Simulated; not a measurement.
# Ge₂+ (quartet): correlated methods under varied settings

Aim: run Ge₂+ (quartet) at one geometry under a spread of methods and options, and see what each costs and gives.

Method: the settings change from run to run; program: unnamed code, Gaussian basis.

18 further runs of the same task are left out: 9 that didn't finish, 9 set aside as unsound or not needed.

### Step 1. What is computed

The geometry is a PBE0/def2-TZVP stationary point (not a proven minimum) of the parent state, kept for this charge and spin. No spin-orbit coupling is included. The filled d shell of Ge may be among the frozen orbitals whatever the setting's name suggests; the logs give the count.

2 atoms, charge 1, spin multiplicity 4.

Atoms are counted from 1 here; the program's logs count them from 0.

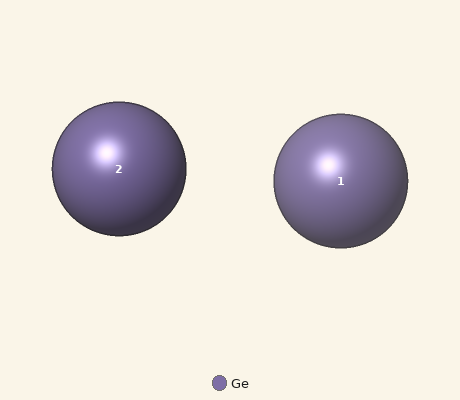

The structure; germanium purple; atoms are numbered from 1 in the order of the file.

### Step 2. MP2 on UHF/def2-mTZVP

File in.yaml:

```yaml
crystal:
  periodic: [false, false, false]
  atoms:
    - {symbol: Ge, position_ang: [0.000000, 0.000000, 0.000000]}
    - {symbol: Ge, position_ang: [0.000000, 0.000000, 2.383102]}
basis:
  gaussian: {orbitals: def2-mTZVP}
total_charge: 1
magnetization: {spin_polarized: true, initial_magnetization: 3}
correlation: {method: mp2, electrons: outside_noble_gas}
output: {forces: true}
```

Run with:

```bash
dft run in.yaml --threads 1 --pin off --events-out ev --progress --plain --max-ram 2393MiB
```

Log:

```text
Functional definition: HF
  name "HF"
  cite "Fock, Z. Phys. 61, 126 (1930) doi:10.1007/BF01340294"
  parent pbe
  exchange = exact_x
  correlation = 0
676 factors; integrals over basis functions are off by at most 7.7e-4 eV
mean field evaluation 1: about -112938.7733 eV, gradient 6.3e0 eV
mean field evaluation 2: about -112938.7734 eV, gradient 6.3e0 eV
mean field evaluation 4: about -112939.0369 eV, gradient 9.9e-1 eV
mean field evaluation 8: about -112939.0505 eV, gradient 2.2e-6 eV
mean field evaluation 16: about -112938.9303 eV, gradient 8.9e-1 eV
mean field -112939.05046981 eV, -4150.4335519275 hartree, gradient 6.3e-7 eV, S^2 3.762386; 4 other end points of the search recorded, 0 dependent functions left out
28 core orbitals not correlated: weight in the atoms' cores, before any rotation towards them, 0.999 or more for the frozen orbitals, at most 0.000 for the correlated occupied ones
reference -112939.05046981 eV, -4150.4335519275 hartree; 5, 2 occupied and 39, 42 virtual orbitals, 676 factors
second order -2.96271485 eV of doubles, -0.00000000 eV of singles
the calculation of the forces begins
Total energy: -112942.01318466 eV, -4150.5424296900 hartree
Atom 0 at     0.000000     0.000000     0.000000 Å, force     0.000000    -0.000000    -0.301896 eV/Å
Atom 1 at     0.000000     0.000000     2.383102 Å, force    -0.000000     0.000000     0.301896 eV/Å
Dipole moment:    -0.000000    -0.000000     0.000000 e Å
```

Run time: 13 s. Hardware: 1 thread of Intel Xeon at 2.50GHz, shared host.

From the report: ⟨S²⟩ of the determinant 3.762 (pure quartet: 3.75).

### Step 3. CISD/6-31G*

File in.yaml:

```yaml
crystal:
  periodic: [false, false, false]
  atoms:
    - {symbol: Ge, position_ang: [0.000000, 0.000000, 0.000000]}
    - {symbol: Ge, position_ang: [0.000000, 0.000000, 2.383102]}
basis:
  gaussian: {orbitals: "6-31G*"}
total_charge: 1
magnetization: {spin_polarized: false, initial_magnetization: 3}
correlation: {active_space: {ras: {orbitals: [2, 3, 37], electrons: 7, max_holes: 2, max_particles: 2}, fixed_orbitals: true}}
scf: {lower_state_search: full}
```

The command is unchanged.

Log:

```text
Functional definition: HF
  name "HF"
  cite "Fock, Z. Phys. 61, 126 (1930) doi:10.1007/BF01340294"
  parent pbe
  exchange = exact_x
  correlation = 0
620 factors; integrals over basis functions are off by at most 9.4e-4 eV
mean field evaluation 1: about -112923.4122 eV, gradient 7.6e0 eV
mean field evaluation 2: about -112923.4250 eV, gradient 7.5e0 eV
mean field evaluation 4: about -112923.6252 eV, gradient 7.8e-1 eV
mean field evaluation 8: about -112923.6315 eV, gradient 1.2e-3 eV
mean field evaluation 16: about -112923.6280 eV, gradient 1.2e-1 eV
mean field evaluation 32: about -112922.9275 eV, gradient 3.6e0 eV
mean field evaluation 64: about -112901.3084 eV, gradient 1.1e2 eV
mean field evaluation 96: about -112923.6311 eV, gradient 6.7e-2 eV
mean field evaluation 128: about -112923.6258 eV, gradient 2.3e-1 eV
mean field -112923.63148500 eV, -4149.8669146873 hartree, gradient 2.7e-6 eV, S^2 3.750000; 11 other end points of the search recorded, 0 dependent functions left out
reference -112923.63148500 eV, -4149.8669146873 hartree; 33, 30 occupied and 37, 40 virtual orbitals, 620 factors
state -112927.14924880 eV, -4149.9961901224 hartree
Total energy: -112927.14924880 eV, -4149.9961901224 hartree
```

Wall time 29 s (1 thread of Intel Xeon at 2.50GHz, shared host).

From the report: 10,298 determinants.

### Step 4. MRCISD+Q(relaxed)(7,8)/STO-3G

File in.yaml:

```yaml
crystal:
  periodic: [false, false, false]
  atoms:
    - {symbol: Ge, position_ang: [0.000000, 0.000000, 0.000000]}
    - {symbol: Ge, position_ang: [0.000000, 0.000000, 2.383102]}
basis:
  gaussian: {orbitals: STO-3G}
total_charge: 1
magnetization: {spin_polarized: false, initial_magnetization: 3}
hamiltonian: {pseudopotentials: {relativity: none}}
correlation: {method: fic_mrcisd_q_relaxed, electrons: valence, active_space: {window: {electrons: 7, orbitals: 8}}}
```

The command is unchanged.

Log:

```text
Functional definition: HF
  name "HF"
  cite "Fock, Z. Phys. 61, 126 (1930) doi:10.1007/BF01340294"
  parent pbe
  exchange = exact_x
  correlation = 0
344 factors; integrals over basis functions are off by at most 1.6e-5 eV
mean field evaluation 1: about -111654.5699 eV, gradient 2.3e0 eV
mean field evaluation 2: about -111654.5752 eV, gradient 2.3e0 eV
mean field evaluation 4: about -111654.6143 eV, gradient 1.3e-1 eV
mean field evaluation 8: about -111654.6146 eV, gradient 1.8e-3 eV
mean field evaluation 16: about -111654.6146 eV, gradient 7.9e-7 eV
mean field evaluation 32: about -111654.6146 eV, gradient 9.6e-3 eV
mean field evaluation 64: about -111654.7006 eV, gradient 1.6e-6 eV
mean field -111654.70064013 eV, -4103.2345662503 hartree, gradient 1.6e-6 eV, S^2 3.750000; 7 other end points of the search recorded, 0 dependent functions left out
reference -111654.61457910 eV, -4103.2314035661 hartree; 33, 30 occupied and 3, 6 virtual orbitals, 344 factors
state -111656.92500642 eV, -4103.3163102039 hartree
contracted CI cycle   1: correlation -0.00000000 eV, -0.0000000000 hartree, residual 1.43e0 eV
contracted CI cycle   2: correlation -0.06405350 eV, -0.0023539226 hartree, residual 4.94e-1 eV
contracted CI cycle   3: correlation -0.07513596 eV, -0.0027611955 hartree, residual 2.67e-1 eV
contracted CI cycle   4: correlation -0.07674406 eV, -0.0028202921 hartree, residual 1.51e-1 eV
contracted CI cycle   5: correlation -0.07744450 eV, -0.0028460329 hartree, residual 7.34e-2 eV
contracted CI cycle   6: correlation -0.07760859 eV, -0.0028520632 hartree, residual 3.16e-2 eV
contracted CI cycle   7: correlation -0.07763746 eV, -0.0028531241 hartree, residual 1.45e-2 eV
contracted CI cycle   8: correlation -0.07764284 eV, -0.0028533216 hartree, residual 4.84e-3 eV
contracted CI cycle   9: correlation -0.07764344 eV, -0.0028533437 hartree, residual 1.86e-3 eV
state -111656.92500642 eV, -4103.3163102039 hartree; corrected -111657.00305555 eV, -4103.3191784564 hartree
Total energy: -111657.00305555 eV, -4103.3191784564 hartree
```

It took 15 s on 1 thread of Intel Xeon at 2.50GHz, shared host.

From the report: 200 determinants; active occupations 1.97, 1.90, 1.03, 0.96, 0.96, 0.08, 0.08, 0.03.

### Step 5. CCSDT on UHF/aug-cc-pVDZ

File in.yaml:

```yaml
crystal:
  periodic: [false, false, false]
  atoms:
    - {symbol: Ge, position_ang: [0.000000, 0.000000, 0.000000]}
    - {symbol: Ge, position_ang: [0.000000, 0.000000, 2.383102]}
basis:
  gaussian: {orbitals: aug-cc-pVDZ}
total_charge: 1
magnetization: {spin_polarized: true, initial_magnetization: 3}
correlation: {method: ccsdt, electrons: outside_noble_gas}
```

The command is unchanged.

Log:

```text
Functional definition: HF
  name "HF"
  cite "Fock, Z. Phys. 61, 126 (1930) doi:10.1007/BF01340294"
  parent pbe
  exchange = exact_x
  correlation = 0
1301 factors; integrals over basis functions are off by at most 9.8e-8 eV
mean field evaluation 1: about -112937.3030 eV, gradient 5.8e0 eV
mean field evaluation 2: about -112937.3039 eV, gradient 5.8e0 eV
mean field evaluation 4: about -112937.6513 eV, gradient 6.6e-1 eV
mean field evaluation 8: about -112937.6601 eV, gradient 1.8e-6 eV
mean field evaluation 16: about -112937.6247 eV, gradient 4.7e-1 eV
mean field evaluation 32: about -112935.9153 eV, gradient 1.9e-3 eV
mean field evaluation 64: about -112935.9153 eV, gradient 4.8e-4 eV
mean field evaluation 96: about -112934.4549 eV, gradient 6.0e-1 eV
mean field -112937.66009097 eV, -4150.3824564478 hartree, gradient 1.6e-6 eV, S^2 3.761954; 5 other end points of the search recorded, 0 dependent functions left out
determinant -112937.66009097 eV, -4150.3824564478 hartree, with singles and doubles -112941.24370633 eV, -4150.5141518830 hartree
determinant -112935.91532257 eV, -4150.3183373917 hartree, with singles and doubles -112938.98328960 eV, -4150.4310831004 hartree
determinant -112935.04985643 eV, -4150.2865320975 hartree, with singles and doubles -112938.43741754 eV, -4150.4110226724 hartree
determinant -112934.46186767 eV, -4150.2649239091 hartree, with singles and doubles -112938.49096516 eV, -4150.4129905109 hartree
28 core orbitals not correlated: weight in the atoms' cores, before any rotation towards them, 0.999 or more for the frozen orbitals, at most 0.000 for the correlated occupied ones
reference -112937.66009097 eV, -4150.3824564478 hartree; 5, 2 occupied and 39, 42 virtual orbitals, 1301 factors
second order -2.84817181 eV of doubles, -0.00000000 eV of singles
cycle   1  -3.35859069 eV  change   -5.1e-1 eV  update   8.7e-2
cycle   2  -3.70892120 eV  change   -3.5e-1 eV  update   4.2e-2
cycle   3  -3.79285646 eV  change   -8.4e-2 eV  update   1.8e-2
cycle   4  -3.79250782 eV  change    3.5e-4 eV  update   6.1e-3
cycle   5  -3.79723349 eV  change   -4.7e-3 eV  update   2.2e-3
cycle   6  -3.79628504 eV  change    9.5e-4 eV  update   9.7e-4
cycle   7  -3.79591362 eV  change    3.7e-4 eV  update   2.9e-4
cycle   8  -3.79616929 eV  change   -2.6e-4 eV  update   1.1e-4
cycle   9  -3.79620093 eV  change   -3.2e-5 eV  update   3.2e-5
cycle  10  -3.79615314 eV  change    4.8e-5 eV  update   1.1e-5
cycle  11  -3.79615643 eV  change   -3.3e-6 eV  update   4.0e-6
cycle  12  -3.79616034 eV  change   -3.9e-6 eV  update   1.4e-6
cycle  13  -3.79616262 eV  change   -2.3e-6 eV  update   5.8e-7
cycle  14  -3.79616271 eV  change   -8.9e-8 eV  update   2.2e-7
Total energy: -112941.45625368 eV, -4150.5219628543 hartree
```

Wall time 44 s (1 thread of Intel Xeon at 2.50GHz, shared host); peak memory 0.29 GiB.

From the report: ⟨S²⟩ of the determinant 3.762 (pure quartet: 3.75); correlation -3.7962 eV; T1 0.020; largest double amplitude 0.13.

### Step 6. CCSD(T) on ROHF/def2-SVP

File in.yaml:

```yaml
crystal:
  periodic: [false, false, false]
  atoms:
    - {symbol: Ge, position_ang: [0.000000, 0.000000, 0.000000]}
    - {symbol: Ge, position_ang: [0.000000, 0.000000, 2.383102]}
basis:
  gaussian: {orbitals: def2-SVP}
total_charge: 1
magnetization: {spin_polarized: false, initial_magnetization: 3}
correlation: {method: ccsd_t, electrons: outside_noble_gas}
```

Same command.

Log:

```text
Functional definition: HF
  name "HF"
  cite "Fock, Z. Phys. 61, 126 (1930) doi:10.1007/BF01340294"
  parent pbe
  exchange = exact_x
  correlation = 0
629 factors; integrals over basis functions are off by at most 5.8e-4 eV
mean field evaluation 1: about -112924.5899 eV, gradient 6.8e0 eV
mean field evaluation 2: about -112924.5979 eV, gradient 6.8e0 eV
mean field evaluation 4: about -112924.7687 eV, gradient 7.2e-1 eV
mean field evaluation 8: about -112924.7757 eV, gradient 9.0e-4 eV
mean field evaluation 16: about -112924.7756 eV, gradient 5.4e-2 eV
mean field evaluation 32: about -112924.7434 eV, gradient 4.6e-1 eV
mean field evaluation 64: about -112922.9069 eV, gradient 7.0e-2 eV
mean field evaluation 96: about -112921.5773 eV, gradient 9.2e-1 eV
mean field evaluation 128: about -112922.9066 eV, gradient 2.0e-2 eV
mean field evaluation 160: about -112922.0895 eV, gradient 8.8e-3 eV
mean field evaluation 192: about -112921.5690 eV, gradient 1.7e-3 eV
mean field -112924.77565258 eV, -4149.9089620703 hartree, gradient 1.4e-6 eV, S^2 3.750000; 9 other end points of the search recorded, 0 dependent functions left out
mean field evaluation 224: about -112924.8566 eV, gradient 5.9e-2 eV
determinant -112924.77565258 eV, -4149.9089620703 hartree, with singles and doubles -112928.43807284 eV, -4150.0435535322 hartree
determinant -112922.90656765 eV, -4149.8402744659 hartree, with singles and doubles -112926.19360904 eV, -4149.9610710090 hartree
determinant -112922.08948198 eV, -4149.8102471215 hartree, with singles and doubles -112925.64887245 eV, -4149.9410523084 hartree
determinant -112921.56901162 eV, -4149.7911201885 hartree, with singles and doubles -112925.68903387 eV, -4149.9425282134 hartree
28 core orbitals not correlated: weight in the atoms' cores, before any rotation towards them, 1.000 or more for the frozen orbitals, at most 0.000 for the correlated occupied ones
reference -112924.77565258 eV, -4149.9089620703 hartree; 5, 2 occupied and 31, 34 virtual orbitals, 629 factors
second order -2.94137872 eV of doubles, -0.03286639 eV of singles
cycle   1  -3.64634870 eV  change   -3.6e-2 eV  update   6.3e-3
cycle   2  -3.64693927 eV  change   -5.9e-4 eV  update   1.2e-3
cycle   3  -3.64693449 eV  change    4.8e-6 eV  update   2.8e-4
cycle   4  -3.64696442 eV  change   -3.0e-5 eV  update   7.6e-5
cycle   5  -3.64693507 eV  change    2.9e-5 eV  update   2.6e-5
cycle   6  -3.64693568 eV  change   -6.1e-7 eV  update   7.2e-6
perturbative correction -0.18312777 eV, -0.0067298213 hartree
Total energy: -112928.60571603 eV, -4150.0497143059 hartree
```

Run time: 24 s. Hardware: 1 thread of Intel Xeon at 2.50GHz, shared host.

From the report: correlation -3.8301 eV; T1 0.019; largest double amplitude 0.11.

(Part 1 of 2 ends here.)
